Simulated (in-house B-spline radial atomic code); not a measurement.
# Np¹⁴⁺: RPA and G0W0 on different mean-field starts

G0W0 and RPA are one-shot methods. How much does the choice of start matter for Np¹⁴⁺?

Method: RPA, second order, AC-SOSEX and G0W0 (contour deformation) on a scalar-relativistic mean field, all electrons; no spin-orbit coupling, Breit or QED terms, no two-electron picture change. Code: an in-house B-spline radial atomic code, version 1.

## (1) The system

| Quantity | Value |
| --- | --- |
| element | neptunium (Z = 93) |
| charge | +14 |
| electrons | 79 |
| configuration | [Xe] 4f14 5d10 6s1 |
| next ion, run as well | [Xe] 4f14 5d10 |
| Hamiltonian | scalar-relativistic (spin-free one-electron X2C), finite nucleus |
| starts | Hartree-Fock, PBE, PBEsol, CAM-B3LYP |

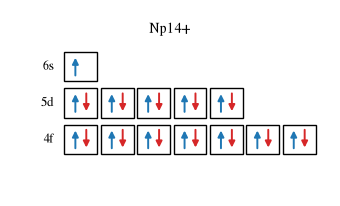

The shells outside the core, filled by Hund's rule for the drawing.

## (2) The run with the Hartree-Fock start

The run's settings:

```ini
Z = 93
electrons = 79.0
configuration = [Xe] 4f14 5d10 6s1
hamiltonian = x2c
method = hf
lmax = 9
rms_radius = 5.743554869145866
spin_polarised = True
box_radius = 5.25
intervals = 63
```

The run is started by

```bash
python run_gw.py task.json out
```

task.json lists these runs, among others, and the program works through them in turn.

Main fields of the result record, rounded:

```text
status: converged
energies [hartree]:
  mean_field: -28718.94182
  exx_total: -28718.94182
  exchange: -479.9833672
  rpa: -7.0920228
  rpa_summed: -6.8804637
  direct_second_order: -7.7397628
  second_order_exchange: 1.9392564
  sosex: 1.8670549
rpa_by_multipole [hartree]: [-1.37828, -2.3256, -1.1752, -0.819722, -0.491539, -0.326665, -0.191329, -0.103181, -0.0450727, -0.0173075, -0.00530347, -0.00114916, -0.000126589]
polarisability [bohr^3: independent particles, RPA]: [1.279, 0.839126]
gap [hartree]: 1.875777
levels [hartree]:
  - {"name": "6s up", "occ": 1, "e": -9.282034, "sx": -1.231452, "vxc": -1.231452, "sc": -0.0988471, "z": 0.9881008, "qp": -9.382539, "tail": -0.001657257}
  - {"name": "5d down", "occ": 1, "e": -12.47654, "sx": -2.461244, "vxc": -2.461244, "sc": -0.02166393, "z": 0.9837171, "qp": -12.50273, "tail": -0.00452378}
  - {"name": "5d up", "occ": 1, "e": -12.50245, "sx": -2.479153, "vxc": -2.479153, "sc": -0.01670611, "z": 0.9769833, "qp": -12.52364, "tail": -0.004477267}
  - {"name": "6s down", "occ": 0, "e": -8.567895, "sx": -0.4972627, "vxc": -0.4972627, "sc": -0.1176883, "z": 0.9866569, "qp": -8.687198, "tail": -0.001614861}
ion_energies [hartree]:
  mean_field: -28709.67001
  exx_total: -28709.67001
  exchange: -479.3365412
  rpa: -6.9924652
  rpa_summed: -6.7820636
  direct_second_order: -7.6028889
  second_order_exchange: 1.912105
  sosex: 1.8443141
```

Wall time 13 s (1 thread, shared host).

In the record, exx_total is the Hartree-Fock functional on the start's orbitals, rpa_summed the RPA energy up to lmax and rpa the same with the tail beyond it, gap the smallest same-spin excitation energy of the start. For a level, e is the start's value, sx and sc the exchange and correlation self-energies, vxc the start's own term, z the quasi-particle weight, and qp = e + sx − vxc + sc + tail. Deeper levels of weight under 0.85 meet poles of the self-energy and are not shown.

Highest level 6s↑: -252.58 eV in the start, -255.31 eV after G0W0, weight 0.99.

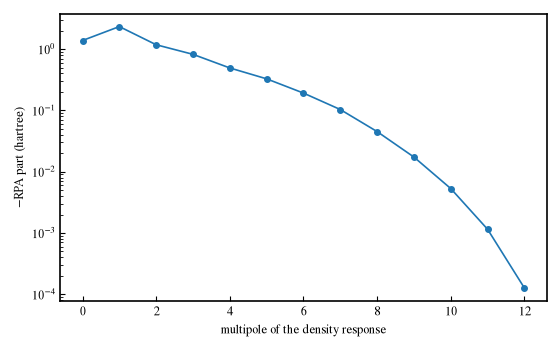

Parts of the RPA correlation energy by multipole, for this run.

## (3) The run with the PBE start

Changes to the settings of step 2:

```diff
@@ -4,3 +4,3 @@
 hamiltonian = x2c
-method = hf
+method = pbe,pbe
 lmax = 9
```

Main fields:

```text
status: converged
energies [hartree]:
  mean_field: -28726.51201
  exx_total: -28718.87847
  exchange: -479.8447092
  rpa: -7.451317
  rpa_summed: -7.2362591
  direct_second_order: -8.2349676
  second_order_exchange: 2.0435571
  sosex: 1.9556537
rpa_by_multipole [hartree]: [-1.45861, -2.46021, -1.2346, -0.858967, -0.511703, -0.339161, -0.197039, -0.105704, -0.0459771, -0.0176123, -0.0053829, -0.00116416, -0.000127522]
polarisability [bohr^3: independent particles, RPA]: [1.65565, 0.99337]
gap [hartree]: 1.273041
levels [hartree]:
  - {"name": "6s up", "occ": 1, "e": -9.10071, "sx": -1.252652, "vxc": -1.06956, "sc": -0.1109642, "z": 0.9834706, "qp": -9.396494, "tail": -0.001728925}
  - {"name": "5d down", "occ": 1, "e": -11.95993, "sx": -2.467833, "vxc": -1.956674, "sc": -0.01391845, "z": 0.9778099, "qp": -12.48962, "tail": -0.004609192}
  - {"name": "5d up", "occ": 1, "e": -11.98153, "sx": -2.489855, "vxc": -1.972505, "sc": -0.01308229, "z": 0.9713608, "qp": -12.51653, "tail": -0.004567586}
  - {"name": "6s down", "occ": 0, "e": -9.04322, "sx": -0.5323215, "vxc": -1.013077, "sc": -0.1392233, "z": 0.9796973, "qp": -8.703424, "tail": -0.001735487}
ion_energies [hartree]:
  mean_field: -28717.09258
  exx_total: -28709.60606
  exchange: -479.1856746
  rpa: -7.3366355
  rpa_summed: -7.1228128
  direct_second_order: -8.0668647
  second_order_exchange: 2.0086273
  sosex: 1.9277076
```

Wall time 14 s (1 thread, shared host).

Highest level 6s↑: -247.64 eV in the start, -255.69 eV after G0W0, weight 0.98.

## (4) The run with the PBEsol start

Changes to the settings of step 3:

```diff
@@ -4,3 +4,3 @@
 hamiltonian = x2c
-method = pbe,pbe
+method = pbesol
 lmax = 9
```

Main fields:

```text
status: converged
energies [hartree]:
  mean_field: -28718.67023
  exx_total: -28718.87467
  exchange: -479.7599757
  rpa: -7.4533551
  rpa_summed: -7.2383173
  direct_second_order: -8.2380616
  second_order_exchange: 2.0439256
  sosex: 1.955923
rpa_by_multipole [hartree]: [-1.46002, -2.46066, -1.23475, -0.859033, -0.51172, -0.339147, -0.197028, -0.105693, -0.0459735, -0.0176112, -0.00538205, -0.00116394, -0.000127479]
polarisability [bohr^3: independent particles, RPA]: [1.64972, 0.989223]
gap [hartree]: 1.274597
levels [hartree]:
  - {"name": "6s up", "occ": 1, "e": -9.104274, "sx": -1.256186, "vxc": -1.076105, "sc": -0.1111786, "z": 0.9834557, "qp": -9.397269, "tail": -0.001735752}
  - {"name": "5d down", "occ": 1, "e": -11.95899, "sx": -2.468686, "vxc": -1.955907, "sc": -0.01399674, "z": 0.9778347, "qp": -12.49037, "tail": -0.004609423}
  - {"name": "5d up", "occ": 1, "e": -11.98099, "sx": -2.489779, "vxc": -1.971423, "sc": -0.01331596, "z": 0.9709728, "qp": -12.51723, "tail": -0.004564171}
  - {"name": "6s down", "occ": 0, "e": -9.037812, "sx": -0.5353697, "vxc": -1.011699, "sc": -0.1394362, "z": 0.9797527, "qp": -8.702663, "tail": -0.001744234}
ion_energies [hartree]:
  mean_field: -28709.25184
  exx_total: -28709.60261
  exchange: -479.1018917
  rpa: -7.3385154
  rpa_summed: -7.1247094
  direct_second_order: -8.0696765
  second_order_exchange: 2.0089463
  sosex: 1.9279418
```

Run time: 14 s. Hardware: 1 thread, shared host.

G0W0 moves 6s↑ down by 7.97 eV, to -255.71 eV.

## (5) The run with the CAM-B3LYP start

Changes to the settings of step 4:

```diff
@@ -4,3 +4,3 @@
 hamiltonian = x2c
-method = pbesol
+method = camb3lyp
 lmax = 9
```

Main fields:

```text
status: converged
energies [hartree]:
  mean_field: -28727.57003
  exx_total: -28718.89687
  exchange: -479.8745498
  rpa: -7.3520953
  rpa_summed: -7.137936
  direct_second_order: -8.0918249
  second_order_exchange: 2.01263
  sosex: 1.9301229
rpa_by_multipole [hartree]: [-1.43964, -2.41961, -1.21831, -0.84789, -0.506297, -0.335683, -0.195529, -0.105044, -0.0457455, -0.0175334, -0.00536238, -0.00116008, -0.000127264]
polarisability [bohr^3: independent particles, RPA]: [1.47578, 0.919102]
gap [hartree]: 1.572157
levels [hartree]:
  - {"name": "6s up", "occ": 1, "e": -9.230352, "sx": -1.2472, "vxc": -1.192481, "sc": -0.1066315, "z": 0.9854191, "qp": -9.393413, "tail": -0.001710736}
  - {"name": "5d down", "occ": 1, "e": -12.14384, "sx": -2.465291, "vxc": -2.135048, "sc": -0.01711353, "z": 0.9801156, "qp": -12.49578, "tail": -0.004584426}
  - {"name": "6s down", "occ": 0, "e": -8.902407, "sx": -0.5224125, "vxc": -0.8572782, "sc": -0.1312716, "z": 0.9826952, "qp": -8.700514, "tail": -0.001701645}
ion_energies [hartree]:
  mean_field: -28718.15551
  exx_total: -28709.62421
  exchange: -479.2155577
  rpa: -7.2437896
  rpa_summed: -7.0308516
  direct_second_order: -7.9371948
  second_order_exchange: 1.9814668
  sosex: 1.9046701
```

Run time: 17 s. Hardware: 1 thread, shared host.

Highest level 6s↑: -251.17 eV in the start, -255.61 eV after G0W0, weight 0.99.

## (6) All runs in one table

```tsv
start	level	mean field (eV)	G0W0 (eV)	weight	RPA (hartree)	RPA+SOSEX (hartree)	α, direct RPA (bohr³)	time	miss (eV)
Hartree-Fock	6s↑	-252.58	-255.31	0.988	-7.09202	-5.22497	0.8391	13 s	+3.31
PBE	6s↑	-247.64	-255.69	0.983	-7.45132	-5.49566	0.9934	14 s	+3.69
PBEsol	6s↑	-247.74	-255.71	0.983	-7.45336	-5.49743	0.9892	14 s	+3.71
CAM-B3LYP	6s↑	-251.17	-255.61	0.985	-7.35210	-5.42197	0.9191	17 s	+3.61
```

The miss is the G0W0 removal energy (the level with its sign changed) less the tabulated theoretical ionisation energy, 252.00 ± 3 eV. Times are single runs on a shared host.

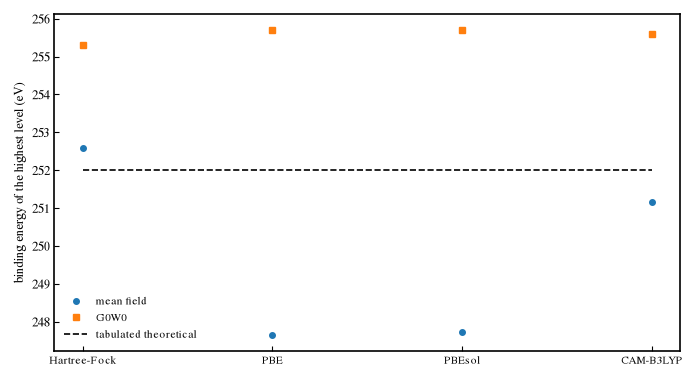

Binding energy of the highest occupied level, before and after G0W0, with the tabulated theoretical ionisation energy dashed.

Energy to remove one electron as a difference of total energies (eV), each species on its own start:

```tsv
start	mean field	HF functional	RPA	RPA+SOSEX	second order
Hartree-Fock	252.3	252.3	255.0	254.4	255.3
PBE	256.3	252.3	255.4	254.7	255.9
PBEsol	256.3	252.3	255.4	254.7	255.9
CAM-B3LYP	256.2	252.3	255.3	254.6	255.7
```

## (7) Summary of results

| quantity | value |
| --- | --- |
| highest level, mean field (range over the runs) | -252.58 to -247.64 eV |
| highest level, G0W0 (range over the runs) | -255.71 to -255.31 eV |
| RPA correlation energy | -7.453 to -7.092 hartree |
| RPA+SOSEX | -5.4974 to -5.2250 hartree |
| tabulated theoretical ionisation energy (6s shell) | 252.00 ± 3 eV (NIST Atomic Spectra Database, ionization energies) |
| G0W0 removal energy less that value | +3.31 to +3.71 eV |

In words: Across the starts the mean-field level varies by 4.93 eV and the G0W0 level by 0.40 eV (8.1 % as much). On the semilocal starts the correction is downwards, 8.0 eV, since their self-interaction lifts occupied levels. The RPA energy is largest in size on PBEsol and smallest on Hartree-Fock, 4.8 % apart. The tabulated theoretical ionisation energy is 252.00 ± 3 eV. G0W0 is off by about +3.65 eV (+1.4 %) in every run shown, whatever the start. The tabulated value's own uncertainty covers most of the miss, so the miss is not established. Read as a removal energy, the bare PBE level is off by -4.36 eV (-1.7 %) and the nearest bare level, Hartree-Fock's, by +0.577 eV. As differences of total energies the mean miss over the starts is 3.3 eV for mean field, 3.3 eV for RPA, 2.6 eV for RPA+SOSEX. The reference's uncertainty exceeds the spread between them.
